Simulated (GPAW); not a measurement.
**A GW run on CsGeCl3 (R3m) in GPAW, with inputs changed**

What do changed inputs do to GW on CsGeCl3 (R3m)?

Main program and level: GPAW 26.7.0; LDA and many-body steps on it, plane waves.

## (1) The starting structure

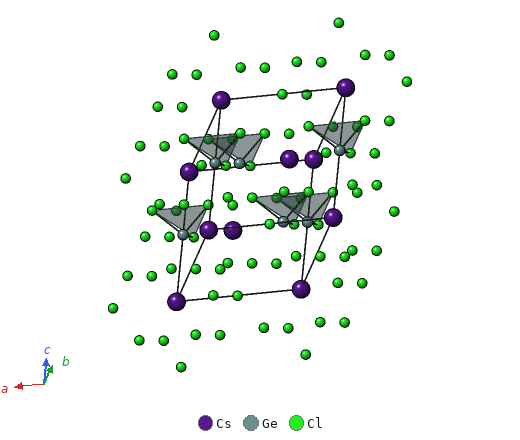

The starting structure, seen from a free direction (caesium purple, germanium teal, chlorine green). This picture shows the conventional cell, with its axes. Some periodic images of atoms are drawn too.

As a file:

```xyz
5
Lattice="3.8468 2.2210 3.1783 -3.8468 2.2210 3.1783 0.0000 -4.4419 3.1783" Properties=species:S:1:pos:R:3 pbc="T T T"
Cs    0.0000    0.0000    9.5197
Ge    0.0000    0.0000    4.9156
Cl    0.0000   -2.0074    6.1725
Cl   -1.7385    1.0037    6.1725
Cl    1.7385    1.0037    6.1725
```

The cell and positions are those that the Materials Project relaxed with its own functionals (PBE, PBE+U or r2SCAN), kept fixed. Spin-orbit coupling is left out unless a step names it.

## (2) Base

This step: GPAW 26.7.0; G0W0 on LDA, plane waves, PAW.

Now the one-shot GW correction: screening in the RPA, then the self-energy of the levels asked for.

The input, run.py:

```python
import json
import numpy as np
from gpaw.mpi import world
from gpaw.response.g0w0 import G0W0

gw = G0W0('full.gpw',
    filename='gw',
    kpts=[0, 12],
    bands=(15, 19),
    ecut=65,
    nbands=193,
    integrate_gamma='WS',
    mpa={'npoles': 4, 'wrange': [0, 40], 'varpi': 20.0, 'eta0': 0.01, 'eta_rest': 1.0, 'alpha': 1})
gw.calculate()
res = {mode: {k: v for k, v in r.items() if k != 'sigma_eskwn'}
       for mode, r in gw.all_results.items()}

if world.rank == 0:
    with open('result.json', 'w') as f:
        json.dump(res, f, default=lambda x: x.tolist())
```

On the command line:

```
mpirun -n 4 gpaw python run.py
```

Numbers of over 12 decimals in the logs are rounded to 6 here.

The program printed:

```text
Using integrator: PointIntegrator
FrequencyGridDescriptor(from 0.000+0.010j to 40.000+20.000j eV, 8 points)
Nonperiodic BCs:  [False False False]
Using integrator: PointIntegrator
FrequencyGridDescriptor(from 0.000+0.010j to 40.000+20.000j eV, 8 points)
Nonperiodic BCs:  [False False False]
  ___  _ _ _
 |   || | | |
 | | || | | |
 |__ ||_____|
 |___|

BZ k-points: Symmetries present (total): 6

  [... matrices ...]
64 k-points: 4 x 4 x 4 Monkhorst-Pack grid + [1/8,1/8,1/8]
13 k-points in the irreducible part of the Brillouin zone
       k-points in crystal coordinates                weights
   0:     0.00000000    0.00000000    0.00000000          1/64
   1:     0.25000000    0.00000000   -0.25000000          6/64
   2:     0.25000000    0.00000000    0.00000000          6/64
   3:     0.25000000    0.25000000   -0.25000000          6/64
   4:     0.25000000    0.25000000    0.00000000          6/64
   5:     0.25000000    0.25000000    0.25000000          2/64
   6:     0.50000000    0.00000000    0.00000000          3/64
   7:     0.50000000    0.25000000   -0.25000000          6/64
   8:     0.50000000    0.25000000    0.00000000         12/64
   9:     0.50000000    0.25000000    0.25000000          6/64
          ...
  12:     0.50000000    0.50000000    0.50000000          1/64

Distributing spins, k-points and bands (1 x 2 x 4) over 4 processes
Number of blocks: 1

Quasi particle states:
k-points (IBZ indices): [0, 12]
Band range: (15, 19)
  [... matrices ...]
Computational parameters:
Plane wave cut-off: 65 eV
Number of bands: 193
Coulomb cutoff: None
Broadening: 0.1 eV

fxc modes: GW
Kernel: RPA
Using multipole approximation:
  Number of poles: 4
  Energy range: Re(E[-1]) = 1.470 Hartree
  Imaginary range: Im(E[-1]) = 0.735 Hartree
  Imaginary shift: Im(E[1]) = 0.037 Hartree
  Imaginary Origin shift: Im(E[0])= 0.000 Hartree
Summing all q:

Calculating screened Coulomb potential
No Coulomb truncation
FrequencyGridDescriptor(from 0.000+0.010j to 40.000+20.000j eV, 8 points)
Removing empty qpoint cache files...

Calculating chi0 body with:
    Ground state adapter containing:
    Number of spins: 1
    Number of kpoints: 64
    Number of irreducible kpoints: 13
    Number of completely occupied states: 17
    Number of partially occupied states: 17
    Occupied states memory: 5.105759 M / cpu

    Linear response parametrization:
    q_c: [0.0, 0.0, 0.0]
    Number of frequency points: 8
    Planewave cutoff: 65.0
    Number of bands: 193
    Number of planewaves: 179
    Broadening (eta): 1e-06
    comm.size: 4
    kncomm.size: 4
    blockcomm.size: 1

    Memory estimate of potentially large arrays:
        chi0_wGG: 3.911255 M / cpu
Integrating chi0 body.

Symmetries of q_c:
    Direct symmetries (Uq -> q): 6
    Indirect symmetries (TUq -> q): 6
In total 12 allowed symmetries.

  [... matrices ...]
13 groups of equivalent kpoints. 79.6875% reduction.

Integral kind: response function
Integrating chi0 head and wings.

Symmetries of q_c:
    Direct symmetries (Uq -> q): 6
    Indirect symmetries (TUq -> q): 6
In total 12 allowed symmetries.

  [... matrices ...]
13 groups of equivalent kpoints. 79.6875% reduction.

Integral kind: response function wings

Calculating chi0 body with:
    Ground state adapter containing:
    Number of spins: 1
    Number of kpoints: 64
    Number of irreducible kpoints: 13
    Number of completely occupied states: 17
    Number of partially occupied states: 17
    Occupied states memory: 5.105759 M / cpu

[... the further q-points ...]

Results:
f:      Occupation numbers
eps:     KS-eigenvalues [eV]
vxc:     KS vxc [eV]
exx:     Exact exchange [eV]
sigma:   Self-energies [eV]
dsigma:  Self-energy derivatives
Z:       Renormalization factors
qp:      QP-energies [eV]

k-point 0 (0): (0.000, 0.000, 0.000)                GW
band       f     eps     vxc     exx   sigma  dsigma       Z      qp
                                                                   GW
  15   1.000   0.082 -16.620 -20.746   2.948  -0.330   0.752  -0.803
  16   1.000   0.276 -16.384 -20.130   2.728  -0.333   0.750  -0.488
  17   0.000   5.796  -8.582  -4.215  -3.179  -0.199   0.834   6.786
  18   0.000   6.668  -7.933  -3.595  -3.095  -0.197   0.836   7.706

k-point 1 (12): (0.500, 0.500, 0.500)                GW
band       f     eps     vxc     exx   sigma  dsigma       Z      qp
                                                                   GW
  15   1.000   0.420 -16.842 -21.028   2.991  -0.329   0.752  -0.479
  16   1.000   2.598 -16.909 -18.291   1.171  -0.286   0.778   2.433
  17   0.000   4.546 -13.256  -8.789  -2.895  -0.250   0.800   5.804
  18   0.000   4.547 -12.302  -7.923  -2.950  -0.254   0.797   5.687
```

Elapsed: 2.2 min, on 4 MPI ranks of AMD EPYC 9R45, shared host; peak memory 1.8 GiB.

Numbers from this step:

| Property | Result |
| --- | --- |
| G0W0 gap on the points computed | 3.253 eV |
| least direct G0W0 gap on the computed points | 3.253 eV |
| Z at the valence top | 0.7777 |
| Z at the conduction bottom | 0.7973 |
| starting gap on the mesh | 1.948 eV |
| k of the valence top | 0.5, 0.5, 0.5 |
| k of the conduction bottom | 0.5, 0.5, 0.5 |

The gap on the mesh goes from 1.95 eV to 3.25 eV, a correction of +1.31 eV.

## (3) Number of poles

Changes to run.py since step 2:

```diff
@@ -12,3 +12,3 @@
     integrate_gamma='WS',
-    mpa={'npoles': 4, 'wrange': [0, 40], 'varpi': 20.0, 'eta0': 0.01, 'eta_rest': 1.0, 'alpha': 1})
+    mpa={'npoles': 6, 'wrange': [0, 30], 'varpi': 20.0, 'eta0': 0.01, 'eta_rest': 1.0, 'alpha': 1})
 gw.calculate()
```

On the command line:

```
mpirun -n 4 gpaw python run.py
```

The program printed:

```text
Using integrator: PointIntegrator
FrequencyGridDescriptor(from 0.000+0.010j to 30.000+20.000j eV, 12 points)
Nonperiodic BCs:  [False False False]
Using integrator: PointIntegrator
FrequencyGridDescriptor(from 0.000+0.010j to 30.000+20.000j eV, 12 points)
Nonperiodic BCs:  [False False False]
  ___  _ _ _
 |   || | | |
 | | || | | |
 |__ ||_____|
 |___|

BZ k-points: Symmetries present (total): 6

  [... matrices ...]
64 k-points: 4 x 4 x 4 Monkhorst-Pack grid + [1/8,1/8,1/8]
13 k-points in the irreducible part of the Brillouin zone
       k-points in crystal coordinates                weights
   0:     0.00000000    0.00000000    0.00000000          1/64
   1:     0.25000000    0.00000000   -0.25000000          6/64
   2:     0.25000000    0.00000000    0.00000000          6/64
[...]
9:     0.50000000    0.25000000    0.25000000          6/64
          ...
  12:     0.50000000    0.50000000    0.50000000          1/64

Distributing spins, k-points and bands (1 x 2 x 4) over 4 processes
Number of blocks: 1

Quasi particle states:
k-points (IBZ indices): [0, 12]
Band range: (15, 19)
  [... matrices ...]
Computational parameters:
Plane wave cut-off: 65 eV
Number of bands: 193
Coulomb cutoff: None
Broadening: 0.1 eV

fxc modes: GW
Kernel: RPA
Using multipole approximation:
  Number of poles: 6
  Energy range: Re(E[-1]) = 1.102 Hartree
  Imaginary range: Im(E[-1]) = 0.735 Hartree
  Imaginary shift: Im(E[1]) = 0.037 Hartree
  Imaginary Origin shift: Im(E[0])= 0.000 Hartree
Summing all q:

Calculating screened Coulomb potential
No Coulomb truncation
FrequencyGridDescriptor(from 0.000+0.010j to 30.000+20.000j eV, 12 points)
Removing empty qpoint cache files...

Calculating chi0 body with:
    Ground state adapter containing:
    Number of spins: 1
[...]
q_c: [0.0, 0.0, 0.0]
    Number of frequency points: 12
    Planewave cutoff: 65.0
    Number of bands: 193
    Number of planewaves: 179
    Broadening (eta): 1e-06
    comm.size: 4
    kncomm.size: 4
    blockcomm.size: 1

    Memory estimate of potentially large arrays:
        chi0_wGG: 5.866882 M / cpu
Integrating chi0 body.

Symmetries of q_c:
    Direct symmetries (Uq -> q): 6
    Indirect symmetries (TUq -> q): 6
In total 12 allowed symmetries.

  [... matrices ...]
13 groups of equivalent kpoints. 79.6875% reduction.

Integral kind: response function
Integrating chi0 head and wings.

Symmetries of q_c:
    Direct symmetries (Uq -> q): 6
    Indirect symmetries (TUq -> q): 6
In total 12 allowed symmetries.

  [... matrices ...]
13 groups of equivalent kpoints. 79.6875% reduction.

Integral kind: response function wings

Calculating chi0 body with:
    Ground state adapter containing:
    Number of spins: 1
    Number of kpoints: 64
    Number of irreducible kpoints: 13
    Number of completely occupied states: 17
    Number of partially occupied states: 17
    Occupied states memory: 5.105759 M / cpu

[... the further q-points ...]

Results:
f:      Occupation numbers
eps:     KS-eigenvalues [eV]
vxc:     KS vxc [eV]
exx:     Exact exchange [eV]
sigma:   Self-energies [eV]
dsigma:  Self-energy derivatives
Z:       Renormalization factors
qp:      QP-energies [eV]

k-point 0 (0): (0.000, 0.000, 0.000)                GW
band       f     eps     vxc     exx   sigma  dsigma       Z      qp
                                                                   GW
  15   1.000   0.082 -16.620 -20.746   2.933  -0.342   0.745  -0.806
  16   1.000   0.276 -16.384 -20.130   2.718  -0.348   0.742  -0.486
  17   0.000   5.796  -8.582  -4.215  -3.196  -0.204   0.830   6.768
[...]
k-point 1 (12): (0.500, 0.500, 0.500)                GW
band       f     eps     vxc     exx   sigma  dsigma       Z      qp
                                                                   GW
[...]
17   0.000   4.546 -13.256  -8.789  -2.908  -0.258   0.795   5.786
  18   0.000   4.547 -12.302  -7.923  -2.963  -0.262   0.793   5.669
```

The job ended after 2.8 min (4 MPI ranks; peak memory 1.8 GiB; 11 min of CPU time).

Numbers from this step:

* G0W0 gap on the points computed: 3.240 eV
* least direct G0W0 gap on the computed points: 3.240 eV
* Z at the valence top: 0.7731
* Z at the conduction bottom: 0.7926
* starting gap on the mesh: 1.948 eV
* k of the valence top: 0.5, 0.5, 0.5
* k of the conduction bottom: 0.5, 0.5, 0.5

Against G0W0 in GPAW (4×4×4 mesh, 193 bands, screening to 65 eV, multipole), the gap moves by −0.013 eV.

## (4) The runs together

Times are wall times on 4 MPI ranks of AMD EPYC 9R45, shared host, good to a factor of about two.

| run | mesh | bands | screening cutoff (eV) | DFT gap (eV) | gap on the mesh (eV) | direct (eV) | time |
| --- | --- | --- | --- | --- | --- | --- | --- |
| base | 4×4×4 | 193 | 65 | 1.948 | 3.253 | 3.253 | 2.2 min |
| number of poles | 4×4×4 | 193 | 65 | 1.948 | 3.240 | 3.240 | 2.8 min |

## (5) Results

```json
{
 "base": "3.253 eV",
 "number of poles": "3.240 eV",
 "known limits": "not at the basis limit; no spin-orbit coupling"
}
```

What this shows: Number of poles: −0.013 eV against base. Bands and cutoff are finite, so the gap is not at the basis limit. The miss can reach some tenths of an eV and take either sign; the mesh is an error of its own. These stock PAW sets were not made for GW; the filled d or f shell of Ge lies in the frozen core, which bears on start and correction. In the G0W0 runs levels were corrected at 2 k points alone, so a gap called «on the mesh» is the least over those, and an edge elsewhere would be missed. The many-body steps are scalar-relativistic: spin-orbit coupling is not in them.

[Paths, hosts, dates, memory and timing lines, banners, echoed tables and standing remarks are left out of the program output.]

[Logs are printed without paths, hosts, clocks, repeated set-up lines and the standing remarks that a program may print on its own settings, such as how far it seeks lower states.]

[Runs of the session that timed out or met a known fault of the program may be left out.]

[Hosts, paths, dates, database ids (printed as entryN), source tags and the programs' standing remarks are cut or masked in the printed files.]
